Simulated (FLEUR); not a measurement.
**A series of single points on YSb**

System: YSb (Fm-3m, 2 atoms in the cell).
Method: Kohn-Sham DFT of a periodic cell, LDA, all-electron, no spin polarisation (FLEUR MaX-R8.1 (later development tree)).

The 5 runs differ only in the geometry, by an even scaling of the cell at fixed fractional positions. The structure derives from an entry of the Crystallography Open Database.

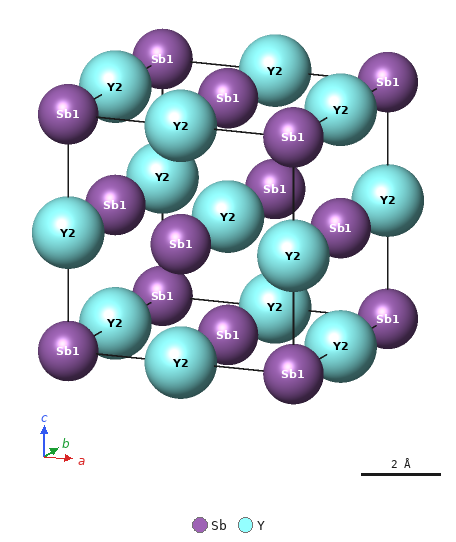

Figure 1. The structure of run 3 (spheres-only view of the cell 4 times as large as that of the calculation, set on its symmetry axes, seen slightly off an axis; atoms are numbered from 1 in the order of the input).

### Input of run 3
```
<?xml version="1.0" encoding="UTF-8" standalone="no"?>
<fleurInput fleurInputVersion="0.39">
   <comment>
      YSb                                                                                                 
   </comment>
   <calculationSetup>
      <cutoffs Kmax="4.1" Gmax="12.7" GmaxXC="12.7" numbands="0"/>
      <scfLoop itmax="60" minDistance="0.00001" maxIterBroyd="15" imix="Anderson" alpha="0.05" precondParam="0.0" spinf="2.0" sdNocoIR="T"/>
      <coreElectrons ctail="T" frcor="F" kcrel="0" coretail_lmax="0"/>
      <xcFunctional name="vwn" relativisticCorrections="F"/>
      <magnetism jspins="1"/>
      <soc l_soc="F" theta="0.0" phi="0.0" spav="F"/>
      <expertModes spex="0" secvar="F"/>
      <geometryOptimization l_f="F" forcealpha="1.0" forcemix="BFGS" epsdisp="0.00001" epsforce="0.00001"/>
      <ldaU l_linMix="F" mixParam="0.05" spinf="1.0"/>
   </calculationSetup>
   <cell>
      <bzIntegration valenceElectrons="32.0" mode="hist" fermiSmearingEnergy="0.00183747">
         <kPointListSelection listName="default-1"/>
         <!-- k-points included here -->
         <xi:include xmlns:xi="http://www.w3.org/2001/XInclude" href="kpts.xml"> </xi:include>
      </bzIntegration>
      <!-- symmetry operations included here -->
      <xi:include xmlns:xi="http://www.w3.org/2001/XInclude" href="sym.xml"> </xi:include>
      <bulkLattice scale="1.0000000000">
         <bravaisMatrix>
            <row-1>    0.0000000000000000     5.8487023556370001     5.8487023556370001</row-1>
            <row-2>    5.8487023556370001     0.0000000000000000     5.8487023556370001</row-2>
            <row-3>    5.8487023556370001     5.8487023556370001     0.0000000000000000</row-3>
         </bravaisMatrix>
      </bulkLattice>
   </cell>
   <atomSpecies>
      <species name="Antimony (Sb)" element="Sb" atomicNumber="51">
         <mtSphere radius="2.49" gridPoints="849" logIncrement="0.015"/>
         <atomicCutoffs lmax="10" lnonsphr="10"/>
         <electronConfig flipSpins="F">
            <coreConfig>(1s1/2) (2s1/2) (2p1/2) (2p3/2) (3s1/2) (3p1/2) (3p3/2) (4s1/2) (3d3/2) (3d5/2)</coreConfig>
            <valenceConfig>(4p1/2) (4p3/2) (5s1/2) (4d3/2) (4d5/2) (5p1/2) (5p3/2)</valenceConfig>
            <stateOccupation state="(5p1/2)" spinUp="0.500000" spinDown="0.500000"/>
            <stateOccupation state="(5p3/2)" spinUp="1.000000" spinDown="1.000000"/>
         </electronConfig>
         <energyParameters s="5" p="5" d="5" f="4"/>
         <lo type="SCLO" l="1" n="4" eDeriv="0"/>
         <lo type="SCLO" l="1" n="4" eDeriv="1"/>
         <lo type="SCLO" l="2" n="4" eDeriv="0"/>
         <lo type="SCLO" l="2" n="4" eDeriv="1"/>
         <lo type="SCLO" l="0" n="5" eDeriv="2"/>
         <lo type="SCLO" l="3" n="4" eDeriv="2"/>
      </species>
      <species name="Yttrium (Y)" element="Y" atomicNumber="39">
         <mtSphere radius="2.66" gridPoints="879" logIncrement="0.014"/>
         <atomicCutoffs lmax="10" lnonsphr="10"/>
         <electronConfig flipSpins="F">
            <coreConfig>(1s1/2) (2s1/2) (2p1/2) (2p3/2) (3s1/2) (3p1/2) (3p3/2) (3d3/2) (3d5/2)</coreConfig>
            <valenceConfig>(4s1/2) (4p1/2) (4p3/2) (5s1/2) (4d3/2) (4d5/2)</valenceConfig>
            <stateOccupation state="(4d3/2)" spinUp="0.200000" spinDown="0.200000"/>
            <stateOccupation state="(4d5/2)" spinUp="0.300000" spinDown="0.300000"/>
         </electronConfig>
         <energyParameters s="5" p="5" d="4" f="4"/>
         <lo type="SCLO" l="0" n="4" eDeriv="0"/>
         <lo type="SCLO" l="1" n="4" eDeriv="0"/>
         <lo type="SCLO" l="1" n="4" eDeriv="1"/>
         <lo type="SCLO" l="2" n="4" eDeriv="2"/>
         <lo type="SCLO" l="3" n="4" eDeriv="2"/>
      </species>
   </atomSpecies>
   <atomGroups>
      <atomGroup species="Antimony (Sb)">
         <relPos label="                   1">.0000000000 .0000000000 .0000000000</relPos>
         <force calculate="T" relaxXYZ="TTT"/>
      </atomGroup>
      <atomGroup species="Yttrium (Y)">
         <relPos label="                   2">1.000/2.000 1.000/2.000 1.000/2.000</relPos>
         <force calculate="T" relaxXYZ="TTT"/>
      </atomGroup>
   </atomGroups>
   <output dos="F" band="F" slice="F">
      <checks vchk="F" cdinf="F"/>
      <bandDOS minEnergy="-.5*Htr" maxEnergy="0.5*Htr" sigma="0.015" storeEVData="T"/>
      <vacuumDOS vacdos="F" integ="F" star="F" nstars="0" locx1="0.0" locy1="0.0" locx2="0.0" locy2="0.0" nstm="0" tworkf="0.0"/>
      <unfoldingBand unfoldBand="F" supercellX="1" supercellY="1" supercellZ="1"/>
      <plotting iplot="0" polar="F">
         <plot TwoD="T" vec1="  1.0  0.0  0.0" vec2="  0.0  1.0  0.0" vec3="  0.0  0.0  1.0" zero="  0.0  0.0  0.0" file="plot"/>
      </plotting>
      <chargeDensitySlicing numkpt="0" minEigenval="0.0" maxEigenval="0.0" nnne="0" pallst="F"/>
      <specialOutput eonly="F"/>
      <moessbauerParams electricFieldGradient="T" isomerShift="T" coreHyperfine="T" valenceHyperfine="T"/>
      <magneticCircularDichroism mcd="F" energyLo="-10.0" energyUp="0.0"/>
   </output>
  <!-- We include the file relax.xml here to enable relaxations (see documentation) -->
  <xi:include xmlns:xi="http://www.w3.org/2001/XInclude" href="relax.xml"> <xi:fallback/> </xi:include>
</fleurInput>
```

Command:
```bash
inpgen -f crystal.txt -profile fastHighL; fleur_MPI
```

Lattice vectors (Å) and fractional positions of run 3:
```
   0.000000    3.095000    3.095000
   3.095000    0.000000    3.095000
   3.095000    3.095000    0.000000
Sb  0.000000  0.000000  0.000000
Y   0.500000  0.500000  0.500000
```

Run 4 has the same physical settings and fractional positions; its lattice vectors (Å) are:
```
   0.000000    3.135728    3.135728
   3.135728    0.000000    3.135728
   3.135728    3.135728    0.000000
```

### Results, with one run withheld

| run | volume per atom (Å³) | free energy per atom, from the lowest run given (meV) |
| --- | --- | --- |
| 1 | 27.868 | 0.00 |
| 2 | 28.461 | 3.06 |
| 3 | 29.647 | 23.50 |
| 4 | 30.833 | ? |
| 5 | 31.426 | 83.09 |

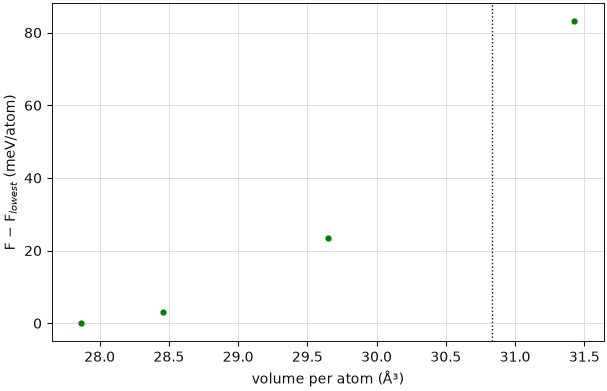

Figure 2. Free energy per atom of the runs given; the dotted line marks run 4.

What should run 4 give?

A quadratic polynomial in V^(−2/3) (the Birch–Murnaghan form), fitted to the 4 runs given, misses them by at most 0.01 meV per atom. With x = V^(−2/3) − 0.10522 Å⁻², it reads F = 15.692 − 8505.5 x + 1.1508e+06 x² (meV per atom). At run 4 it gives 59.88 meV per atom, and the run itself gives 59.89. The fit has no minimum inside this range.

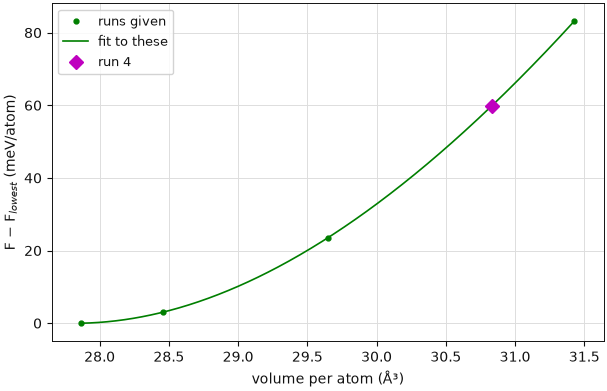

Figure 3. The fit and the withheld run.

### Output (run 4)
```
Welcome to FLEUR        (www.flapw.de)
      MaX-Release 8.1          (www.max-centre.eu)

 ========== k-point set info ==========
 Selected k-point list: default-1
 k-point list type: mesh
 8 x 8 x 8
 Number of k points: 29

 ------------Calculation Setup---------------------------
 Number of MPI-tasks      :            1
 Number of PE/node        :            1
 Number of OMP-threads    :            1
 Most efficient MPI parallelization for:
           1          29
 Additional eigenvalue parallelization possible
 Number of basis functions:          615
 Approximate size of matrices (H+S) per k-point:         0.006 GB
 --------------------------------------------------------

 Iteration:     1   Distance:       4.92347600 me/bohr^3

 Iteration:     2   Distance:       4.55611168 me/bohr^3

 Iteration:     3   Distance:       2.31213837 me/bohr^3

 Iteration:     4   Distance:       1.37966932 me/bohr^3

 Iteration:     5   Distance:       0.86266305 me/bohr^3

 Iteration:     6   Distance:       0.16093263 me/bohr^3

 Iteration:     7   Distance:       0.11388054 me/bohr^3

 Iteration:     8   Distance:       0.02119378 me/bohr^3

 Iteration:     9   Distance:       0.00642316 me/bohr^3

 Iteration:    10   Distance:       0.00482023 me/bohr^3

 Iteration:    11   Distance:       0.00022184 me/bohr^3

 Iteration:    12   Distance:       0.00023022 me/bohr^3

 Iteration:    13   Distance:       0.00007988 me/bohr^3

 Iteration:    14   Distance:       0.00000339 me/bohr^3

 ********************************************************************
 Run finished successfully
 Stop message:
   all done
 ********************************************************************
```

Time and hardware: 5 timed runs behind this (LDA equation of state; inputs of 2 atoms) took 20 to 23 s of wall time each (median 21 s), on one thread of AMD EPYC 9R45 (Zen 5). The hosts were shared with other jobs, which can slow a run.
